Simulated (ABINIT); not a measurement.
# CsPbCl3 (Pm-3m): Bethe-Salpeter spectra with ABINIT, part 2 of 3

Aim: follow the lowest exciton of CsPbCl3 (Pm-3m) as the mesh is refined.

ABINIT 10.8.3; PBE and many-body steps on it, plane waves. Known limits of the many-body steps: not at the basis limit; no spin-orbit coupling; coarse k mesh; bindings not settled in the k mesh.

So far. Step 5 (Dielectric constant by perturbation theory): The field response gives a mean ε∞ of 3.43, which the model screening below takes as its input. Step 6 (Excitons): The lowest state lies at 2.621 eV, 0.587 eV under the direct gap.

## 7. Model screening

Level of this step: Bethe-Salpeter equation on PBE with a scissors shift, plane waves, norm-conserving pseudopotentials (ABINIT).

run.abi reads:

```
acell 3*1.0 Angstrom
rprim 
  5.605000000000 0.000000000000 0.000000000000
  0.000000000000 5.605000000000 0.000000000000
  0.000000000000 0.000000000000 5.605000000000
ntypat 3
znucl 55 82 17
natom 5
typat 1 2 3 3 3
xred 
  0.000000000000 0.000000000000 0.000000000000
  0.500000000000 0.500000000000 0.500000000000
  0.500000000000 0.500000000000 0.000000000000
  0.000000000000 0.500000000000 0.500000000000
  0.500000000000 0.000000000000 0.500000000000
pp_dirpath "pseudos"
pseudos "Cs.upf, Pb.upf, Cl.upf"
ecut 32
ngkpt 2 2 2
nshiftk 1
shiftk 0 0 0
kptopt 1
chksymbreak 0
istwfk *1
occopt 1
irdwfk 1
optdriver 99
bs_calctype 1
mbpt_sciss 1.276 eV
bs_loband 25
nband 29
bs_exchange_term 1
bs_coulomb_term 21
bs_coupling 0
bs_algorithm 1
bs_freq_mesh 0 6 0.05 eV
zcut 0.1 eV
ecuteps 3
ecutwfn 16
inclvkb 2
mdf_epsinf 3.43
irdden 1
indata_prefix "in"
outdata_prefix "out"
tmpdata_prefix "tmp"
```

Launch:

```sh
> OMP_NUM_THREADS=1 mpirun -n 4 abinit run.abi > log
```

Numbers of over 12 decimals in the logs are rounded to 6 here.

What it wrote:

```text
.Version 10.8.3 of ABINIT. v10.8.2 released Aug 2026.

 Symmetries : space group Pm -3 m (#221); Bravais cP (primitive cubic)
[... echo of the input left out ...]
== DATASET  1 ==================================================================
-   mpi_nproc: 4, omp_nthreads: 1 (-1 if OMP is not activated)

--- !DatasetInfo
iteration_state: {dtset: 1, }
dimensions: {natom: 5, nkpt: 4, mband: 29, nsppol: 1, nspinor: 1, nspden: 1, mpw: 3695, }
cutoff_energies: {ecut:  16.0, pawecutdg:  -1.0, }
electrons: {nelect:   5.20000000E+01, charge:   0.00000000E+00, occopt:   1.00000000E+00, tsmear:   1.00000000E-02, }

 Exciton: Calculation of dielectric properties by solving the Bethe-Salpeter equation
 in frequency domain and reciprocal space on a transitions basis set.
 Based on a program developed by L. Reining, V. Olevano, F. Sottile,
 S. Albrecht, and G. Onida. Incorporated in ABINIT by M. Giantomassi.

.Using double precision arithmetic ; gwpc =  8

[... cell and pseudopotentials left out ...]
--------------------------------------------------------------------------------

 ==== K-mesh for the wavefunctions ====
 Number of points in the irreducible wedge :     4
[... list of points left out ...]
 Together with 48 symmetry operations and time-reversal symmetry
 yields     8 points in the full Brillouin Zone.

 ==== Q-mesh for the screening function ====
 Number of points in the irreducible wedge :     4
[... list of points left out ...]
 Together with 48 symmetry operations and time-reversal symmetry
 yields     8 points in the full Brillouin Zone.

 vcoul_init : cutoff-mode = AUXILIARY_FUNCTION
 q-points for optical limit:   1
     1)      0.000010    0.000020    0.000030
 setmesh: FFT mesh size selected  =    27x   27x   27
          total number of points  =        19683
[...]
q = (  0.000000  0.000000  1.685756) [r.l.u.]
 Number of electrons calculated from density =   51.9563; Expected =   52.0000
 average of density, n =  0.043723
 r_s =    1.7609
 omega_plasma =   20.1703 [eV]

. Writing resonant excitonic Hamiltonian on file out_BSR; file size=   0.00 [Gb].
 Direct diagonalization of the resonant excitonic Hamiltonian, Matrix size= 48
. Using LAPACK sequential version.
 Excitonic eigenvalues in eV up to n=   32
   2.21187   2.21187   2.21188   3.54774   3.54775   3.54787   3.72314   3.72325
   3.72332   4.44281   4.44814   4.45407   5.00738   5.00750   5.00752   5.06728
   5.06838   5.07564   5.09566   5.10274   5.10565   5.99471   5.99632   5.99824
   6.08807   6.08832   6.08854   6.23654   6.23660   6.73509   6.73718   6.73777

 First excitonic eigenvalue=    2.21 [eV]
 Last  excitonic eigenvalue=    8.20 [eV]

 GW  direct gap       3.21  0.00 [eV]
 EXC direct gap       2.21  0.00 [eV]
 EXC binding energy   1.00  0.00 [eV]

 Excitonic eigenvalues up to the GW energy gap [eV]
  1 (  2.21  0.00)
  2 (  2.21  0.00)
  3 (  2.21  0.00)

 Macroscopic dielectric function:
 omega [eV] <KS_RPA_nlf>  <GW_RPA_nlf>  <BSE>
   0.0000   5.8402   0.0000   4.2575   0.0000   5.8751   0.0000
   0.0500   5.8423   0.0084   4.2580   0.0022   5.8770   0.0076
   0.1000   5.8485   0.0168   4.2596   0.0043   5.8827   0.0152
[...]
0.4000   5.9774   0.0719   4.2922   0.0177   5.9993   0.0645
   0.4500   6.0156   0.0826   4.3016   0.0200   6.0335   0.0737

 Writing KS-RPA macroscopic dielectric function without local fields to file: out_RPA_NLF_MDF
 Writing GW-RPA macroscopic dielectric function without local fields to file: out_GW_NLF_MDF
 Writing EXC Macroscopic dielectric function to file: out_EXC_MDF

== END DATASET(S) ==============================================================
================================================================================

 -outvars: echo values of variables after computation  --------
           etotal      0.0000000000E+00
            nband          29
             nkpt           4
          spgroup         221
 [... the other variables as echoed above ...]

 Calculation completed.
```

Elapsed: 5 s, on 4 MPI ranks of Arm Neoverse V2, shared host; peak memory 0.47 GiB.

This step gave:

```
direct gap of the transition levels                            : 3.208 eV
transitions in the window                                      : 48
first strong exciton (over a fiftieth of the strongest listed) : 2.212 eV
lowest state                                                   : 2.212 eV
binding of the lowest state below the direct gap               : 0.9961 eV
Coulomb term of one mesh cell                                  : 1.063 eV
```

The binding is 0.94 times the screened Coulomb term of one mesh cell (1.06 eV), so it is not shown settled.

The lowest state lies at 2.212 eV, 0.996 eV under the direct gap.

## 8. Empty states on the mesh, 4×4×4 mesh, 38 bands

This step: DFT, PBE, plane waves, norm-conserving pseudopotentials.

Changes to run.abi since step 7:

```diff
@@ -18,3 +18,3 @@
 ecut 32
-ngkpt 2 2 2
+ngkpt 4 4 4
 nshiftk 1
@@ -23,21 +23,10 @@
 chksymbreak 0
+iscf -2
+irdden 1
 istwfk *1
-occopt 1
-irdwfk 1
-optdriver 99
-bs_calctype 1
-mbpt_sciss 1.276 eV
-bs_loband 25
-nband 29
-bs_exchange_term 1
-bs_coulomb_term 21
-bs_coupling 0
-bs_algorithm 1
-bs_freq_mesh 0 6 0.05 eV
-zcut 0.1 eV
-ecuteps 3
-ecutwfn 16
-inclvkb 2
-mdf_epsinf 3.43
-irdden 1
+nband 38
+nbdbuf 4
+tolwfr 1e-09
+nstep 60
+prtvol 0
 indata_prefix "in"
```

What it wrote:

```text
.Version 10.8.3 of ABINIT. v10.8.2 released Aug 2026.

 Symmetries : space group Pm -3 m (#221); Bravais cP (primitive cubic)
[... echo of the input left out ...]
== DATASET  1 ==================================================================
-   mpi_nproc: 4, omp_nthreads: 1 (-1 if OMP is not activated)

--- !DatasetInfo
iteration_state: {dtset: 1, }
dimensions: {natom: 5, nkpt: 10, mband: 38, nsppol: 1, nspinor: 1, nspden: 1, mpw: 10315, }
cutoff_energies: {ecut:  32.0, pawecutdg:  -1.0, }
[...]
-0.14101   -0.06948   -0.06948   -0.06948    0.00536    0.00536    0.00536    0.00927
   0.00927    0.00927    0.22532    0.25983    0.25983    0.29325    0.29325    0.29325
   0.32954    0.32954    0.32954    0.40677    0.40677    0.40677
 prteigrs : prtvol=0 or 1, do not print more k-points.

== END DATASET(S) ==============================================================
================================================================================

 -outvars: echo values of variables after computation  --------
            nband          38
             nkpt          10
          spgroup         221
 [... the other variables as echoed above ...]

 Calculation completed.
```

It took 32 s on 4 MPI ranks; peak memory 0.37 GiB; 2.1 min of CPU time.

Numbers from this step:

```yaml
gap: 1.932 eV
k_of_the_valence_top: 0.5, 0.5, 0.5
k_of_the_conduction_bottom: 0.5, 0.5, 0.5
least_direct_gap: 1.932 eV
k_points_computed: 10
lowest_point_of_the_top_converged_band_above_the_valence_top: 6.155 eV
```

On this mesh the gap is 1.932 eV.

## 9. k mesh (4×4×4)

This step: Bethe-Salpeter equation on PBE with a scissors shift, plane waves, norm-conserving pseudopotentials.

Changes to run.abi since step 8:

```diff
@@ -23,10 +23,21 @@
 chksymbreak 0
-iscf -2
+istwfk *1
+occopt 1
+irdwfk 1
+optdriver 99
+bs_calctype 1
+mbpt_sciss 1.276 eV
+bs_loband 25
+nband 29
+bs_exchange_term 1
+bs_coulomb_term 21
+bs_coupling 0
+bs_algorithm 1
+bs_freq_mesh 0 6 0.05 eV
+zcut 0.1 eV
+ecuteps 3
+ecutwfn 16
+inclvkb 2
+mdf_epsinf 3.43
 irdden 1
-istwfk *1
-nband 38
-nbdbuf 4
-tolwfr 1e-09
-nstep 60
-prtvol 0
 indata_prefix "in"
```

What it wrote:

```text
.Version 10.8.3 of ABINIT. v10.8.2 released Aug 2026.

 Symmetries : space group Pm -3 m (#221); Bravais cP (primitive cubic)
[... echo of the input left out ...]
== DATASET  1 ==================================================================
-   mpi_nproc: 4, omp_nthreads: 1 (-1 if OMP is not activated)

--- !DatasetInfo
iteration_state: {dtset: 1, }
dimensions: {natom: 5, nkpt: 10, mband: 29, nsppol: 1, nspinor: 1, nspden: 1, mpw: 3695, }
cutoff_energies: {ecut:  16.0, pawecutdg:  -1.0, }
electrons: {nelect:   5.20000000E+01, charge:   0.00000000E+00, occopt:   1.00000000E+00, tsmear:   1.00000000E-02, }

 Exciton: Calculation of dielectric properties by solving the Bethe-Salpeter equation
 in frequency domain and reciprocal space on a transitions basis set.
 Based on a program developed by L. Reining, V. Olevano, F. Sottile,
 S. Albrecht, and G. Onida. Incorporated in ABINIT by M. Giantomassi.

.Using double precision arithmetic ; gwpc =  8

[... cell and pseudopotentials left out ...]
--------------------------------------------------------------------------------

 ==== K-mesh for the wavefunctions ====
 Number of points in the irreducible wedge :    10
[... list of points left out ...]
 Together with 48 symmetry operations and time-reversal symmetry
 yields    64 points in the full Brillouin Zone.

 ==== Q-mesh for the screening function ====
 Number of points in the irreducible wedge :    10
[... list of points left out ...]
 Together with 48 symmetry operations and time-reversal symmetry
 yields    64 points in the full Brillouin Zone.

 vcoul_init : cutoff-mode = AUXILIARY_FUNCTION
 q-points for optical limit:   1
     1)      0.000010    0.000020    0.000030
 setmesh: FFT mesh size selected  =    27x   27x   27
[...]
q = (  0.000000  0.000000  1.685756) [r.l.u.]
 Number of electrons calculated from density =   51.9570; Expected =   52.0000
 average of density, n =  0.043724
 r_s =    1.7609
 omega_plasma =   20.1705 [eV]

. Writing resonant excitonic Hamiltonian on file out_BSR; file size=   0.00 [Gb].
 Direct diagonalization of the resonant excitonic Hamiltonian, Matrix size= 384
. Using LAPACK sequential version.
 Excitonic eigenvalues in eV up to n=   32
   2.67369   2.67434   2.67731   3.51529   3.52228   3.54620   3.58673   3.59195
   3.59490   3.59903   3.61131   3.61209   3.61268   3.61334   3.61374   4.07424
   4.07667   4.07944   4.10396   4.10645   4.10648   4.44440   4.44541   4.44638
   4.46350   4.46941   4.47999   4.50561   4.51476   4.51533   4.51585   4.51688

 First excitonic eigenvalue=    2.67 [eV]
 Last  excitonic eigenvalue=    8.61 [eV]

 GW  direct gap       3.21  0.00 [eV]
 EXC direct gap       2.67  0.00 [eV]
 EXC binding energy   0.53  0.00 [eV]

 Excitonic eigenvalues up to the GW energy gap [eV]
  1 (  2.67  0.00)
  2 (  2.67  0.00)
  3 (  2.68  0.00)

 Macroscopic dielectric function:
 omega [eV] <KS_RPA_nlf>  <GW_RPA_nlf>  <BSE>
   0.0000   3.0421   0.0000   2.4669   0.0000   2.7891   0.0000
   0.0500   3.0427   0.0023   2.4670   0.0007   2.7895   0.0014
   0.1000   3.0444   0.0045   2.4676   0.0014   2.7905   0.0027
[...]
0.4000   3.0788   0.0189   2.4785   0.0059   2.8110   0.0111
   0.4500   3.0889   0.0216   2.4816   0.0067   2.8169   0.0126

 Writing KS-RPA macroscopic dielectric function without local fields to file: out_RPA_NLF_MDF
 Writing GW-RPA macroscopic dielectric function without local fields to file: out_GW_NLF_MDF
 Writing EXC Macroscopic dielectric function to file: out_EXC_MDF

== END DATASET(S) ==============================================================
================================================================================

 -outvars: echo values of variables after computation  --------
           etotal      0.0000000000E+00
            nband          29
             nkpt          10
          spgroup         221
 [... the other variables as echoed above ...]

 Calculation completed.
```

Wall time 13 s (4 MPI ranks); peak memory 0.67 GiB; 53 s of CPU time.

Numbers from this step:

| Quantity | Value |
| --- | --- |
| direct gap of the transition levels | 3.208 eV |
| transitions in the window | 384 |
| first strong exciton (over a fiftieth of the strongest listed) | 2.674 eV |
| lowest state | 2.674 eV |
| binding of the lowest state below the direct gap | 0.5343 eV |
| Coulomb term of one mesh cell | 0.5313 eV |

The binding is 1.0 times the screened Coulomb term of one mesh cell (0.53 eV), so it is not shown settled.

The lowest state lies at 2.674 eV, 0.534 eV under the direct gap.

The ε₂ has structure finer than the step of the table below, so its rows give means over 0.25 eV, whole bins alone (the curve runs from 0 to 5.95 eV). Peaks (eV: height): BSE 2.700: 4.54, 3.550: 10.2, 4.100: 4.46, 4.450: 7.96, 4.950: 4.62; no electron-hole interaction 3.200: 3.09, 4.100: 8.01, 4.600: 4.19, 5.000: 7.90, 5.500: 7.66; Kohn-Sham, no shift 1.950: 3.02, 2.850: 8.08, 3.350: 4.21, 3.750: 8.07, 4.200: 7.47.

Mean over the three Cartesian directions of q; broadening 0.1 eV; transition window only. Limits: finite bands, cutoff and mesh; no spin-orbit coupling; exciton not shown settled in the k mesh. ε₂ against photon energy; means over each step:

```tsv
photon energy (eV)	BSE	no electron-hole interaction	Kohn-Sham, no shift
0.25	0.00687	0.00364	0.0116
0.50	0.0142	0.00746	0.0246
0.75	0.0227	0.0116	0.0413
1.00	0.0331	0.0164	0.0662
1.25	0.0471	0.0221	0.112
1.50	0.0674	0.0293	0.235
1.75	0.101	0.0388	1.01
2.00	0.167	0.0526	2.03
2.25	0.358	0.0743	0.623
2.50	1.64	0.115	0.946
2.75	3.06	0.222	4.82
3.00	0.922	0.836	3.39
3.25	1.65	2.16	2.90
3.50	7.37	0.667	2.96
3.75	3.39	0.850	5.92
4.00	3.24	4.24	3.04
4.25	3.54	3.96	5.51
4.50	5.48	2.69	1.95
4.75	2.24	2.98	1.92
5.00	3.32	5.90	0.667
5.25	1.28	3.02	0.348
5.50	1.14	5.62	0.264
5.75	0.449	2.10	0.348
```

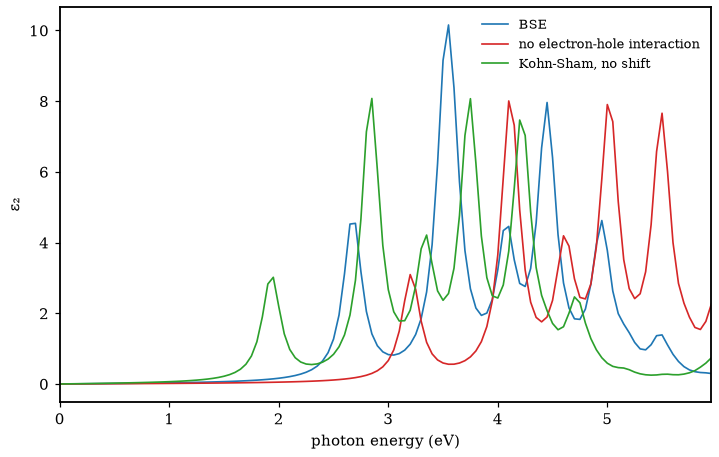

ε₂, plotted against photon energy.

## 10. Empty states on the mesh, 6×6×6 mesh, 38 bands

This step: DFT, PBE, plane waves, norm-conserving pseudopotentials.

Changes to run.abi since step 9:

```diff
@@ -18,3 +18,3 @@
 ecut 32
-ngkpt 4 4 4
+ngkpt 6 6 6
 nshiftk 1
@@ -23,21 +23,10 @@
 chksymbreak 0
+iscf -2
+irdden 1
 istwfk *1
-occopt 1
-irdwfk 1
-optdriver 99
-bs_calctype 1
-mbpt_sciss 1.276 eV
-bs_loband 25
-nband 29
-bs_exchange_term 1
-bs_coulomb_term 21
-bs_coupling 0
-bs_algorithm 1
-bs_freq_mesh 0 6 0.05 eV
-zcut 0.1 eV
-ecuteps 3
-ecutwfn 16
-inclvkb 2
-mdf_epsinf 3.43
-irdden 1
+nband 38
+nbdbuf 4
+tolwfr 1e-09
+nstep 60
+prtvol 0
 indata_prefix "in"
```

What it wrote:

```text
.Version 10.8.3 of ABINIT. v10.8.2 released Aug 2026.

 Symmetries : space group Pm -3 m (#221); Bravais cP (primitive cubic)
[... echo of the input left out ...]
== DATASET  1 ==================================================================
-   mpi_nproc: 4, omp_nthreads: 1 (-1 if OMP is not activated)

--- !DatasetInfo
iteration_state: {dtset: 1, }
dimensions: {natom: 5, nkpt: 20, mband: 38, nsppol: 1, nspinor: 1, nspden: 1, mpw: 10323, }
cutoff_energies: {ecut:  32.0, pawecutdg:  -1.0, }
[...]
-0.14101   -0.06948   -0.06948   -0.06948    0.00536    0.00536    0.00536    0.00927
   0.00927    0.00927    0.22532    0.25983    0.25983    0.29325    0.29325    0.29325
   0.32954    0.32954    0.32954    0.40677    0.40677    0.40677
 prteigrs : prtvol=0 or 1, do not print more k-points.

== END DATASET(S) ==============================================================
================================================================================

 -outvars: echo values of variables after computation  --------
            nband          38
             nkpt          20
          spgroup         221
 [... the other variables as echoed above ...]

 Calculation completed.
```

Run time: 52 s. Hardware: 4 MPI ranks; peak memory 0.43 GiB; 3.4 min of CPU time.

This step gave:

```
gap                                                           : 1.932 eV
k of the valence top                                          : 0.5, 0.5, 0.5
k of the conduction bottom                                    : 0.5, 0.5, 0.5
least direct gap                                              : 1.932 eV
k points computed                                             : 20
lowest point of the top converged band, above the valence top : 5.828 eV
```

On this mesh the gap is 1.932 eV.

## 11. k mesh (6×6×6)

This step: Bethe-Salpeter equation on PBE with a scissors shift, plane waves, norm-conserving pseudopotentials.

Changes to run.abi since step 10:

```diff
@@ -23,10 +23,21 @@
 chksymbreak 0
-iscf -2
+istwfk *1
+occopt 1
+irdwfk 1
+optdriver 99
+bs_calctype 1
+mbpt_sciss 1.276 eV
+bs_loband 25
+nband 29
+bs_exchange_term 1
+bs_coulomb_term 21
+bs_coupling 0
+bs_algorithm 1
+bs_freq_mesh 0 6 0.05 eV
+zcut 0.1 eV
+ecuteps 3
+ecutwfn 16
+inclvkb 2
+mdf_epsinf 3.43
 irdden 1
-istwfk *1
-nband 38
-nbdbuf 4
-tolwfr 1e-09
-nstep 60
-prtvol 0
 indata_prefix "in"
```

What it wrote:

```text
.Version 10.8.3 of ABINIT. v10.8.2 released Aug 2026.

 Symmetries : space group Pm -3 m (#221); Bravais cP (primitive cubic)
[... echo of the input left out ...]
== DATASET  1 ==================================================================
-   mpi_nproc: 4, omp_nthreads: 1 (-1 if OMP is not activated)

--- !DatasetInfo
iteration_state: {dtset: 1, }
dimensions: {natom: 5, nkpt: 20, mband: 29, nsppol: 1, nspinor: 1, nspden: 1, mpw: 3695, }
cutoff_energies: {ecut:  16.0, pawecutdg:  -1.0, }
[...]
Writing KS-RPA macroscopic dielectric function without local fields to file: out_RPA_NLF_MDF
 Writing GW-RPA macroscopic dielectric function without local fields to file: out_GW_NLF_MDF
 Writing EXC Macroscopic dielectric function to file: out_EXC_MDF

== END DATASET(S) ==============================================================
================================================================================

 -outvars: echo values of variables after computation  --------
           etotal      0.0000000000E+00
            nband          29
             nkpt          20
          spgroup         221
 [... the other variables as echoed above ...]

 Calculation completed.
```

It took 82 s on 4 MPI ranks; peak memory 1 GiB; 5.4 min of CPU time.

This step gave:

| Property | Result |
| --- | --- |
| direct gap of the transition levels | 3.208 eV |
| transitions in the window | 1296 |
| first strong exciton (over a fiftieth of the strongest listed) | 2.848 eV |
| lowest state | 2.848 eV |
| binding of the lowest state below the direct gap | 0.3604 eV |
| Coulomb term of one mesh cell | 0.3542 eV |

The binding is 1.0 times the screened Coulomb term of one mesh cell (0.35 eV), so it is not shown settled.

The lowest state lies at 2.848 eV, 0.360 eV under the direct gap.

The ε₂ has structure finer than the step of the table below, so its rows give means over 0.5 eV, whole bins alone (the curve runs from 0 to 5.95 eV). Peaks (eV: height): BSE 2.85: 1.71, 3.40: 4.27, 3.95: 6.45, 4.50: 5.38, 5.15: 3.46; no electron-hole interaction 3.75: 2.76, 4.35: 4.53, 4.95: 5.05, 5.55: 3.73; Kohn-Sham, no shift 2.50: 2.85, 3.10: 4.40, 3.65: 5.23, 4.30: 3.65, 5.75: 2.08.

Mean over the three Cartesian directions of q; broadening 0.1 eV; transition window only. Limits: finite bands, cutoff and mesh; no spin-orbit coupling; exciton not shown settled in the k mesh. ε₂ against photon energy; means over each step:

```tsv
photon energy (eV)	BSE	no electron-hole interaction	Kohn-Sham, no shift
0.5	0.00858	0.00521	0.0157
1.0	0.0193	0.0113	0.0402
1.5	0.0363	0.0198	0.128
2.0	0.0735	0.0340	0.624
2.5	0.301	0.0682	1.53
3.0	1.11	0.411	2.55
3.5	2.40	0.930	3.02
4.0	3.89	1.55	2.46
4.5	3.44	2.85	2.78
5.0	2.34	3.42	1.54
5.5	1.64	2.62	1.42
```

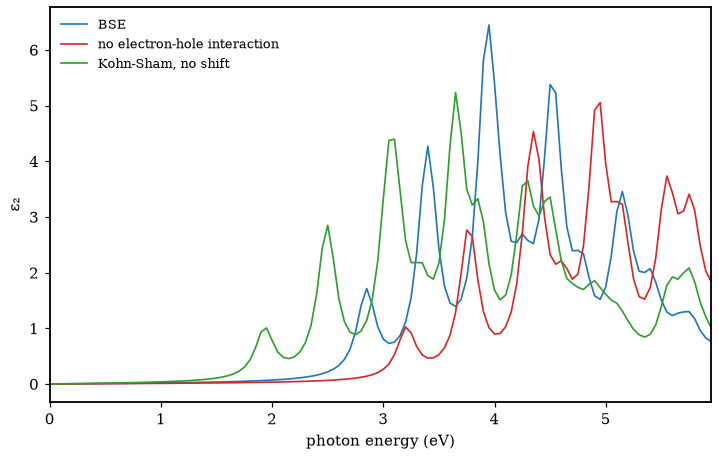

ε₂ against photon energy.

(Part 2 of 3 ends here.)

[Paths, hosts, dates, memory and timing lines, banners, echoed tables and standing remarks are left out of the program output.]

[Logs are printed without paths, hosts, clocks, repeated set-up lines and the standing remarks that a program may print on its own settings, such as how far it seeks lower states.]

[Runs of the session that timed out or met a known fault of the program may be left out.]

[Hosts, paths, dates, database ids (printed as entryN), source tags and the programs' standing remarks are cut or masked in the printed files.]

[G0W0 gaps are taken among the corrected bands and points alone; a level outside them can change the order at an edge.]

[Where the unnamed code stands beside ABINIT at settings called matched, ABINIT's density can come from a denser mesh and the files from another edition; pairs whose starting gaps differed by over 0.03 eV were left out, so agreement reads better than it is.]
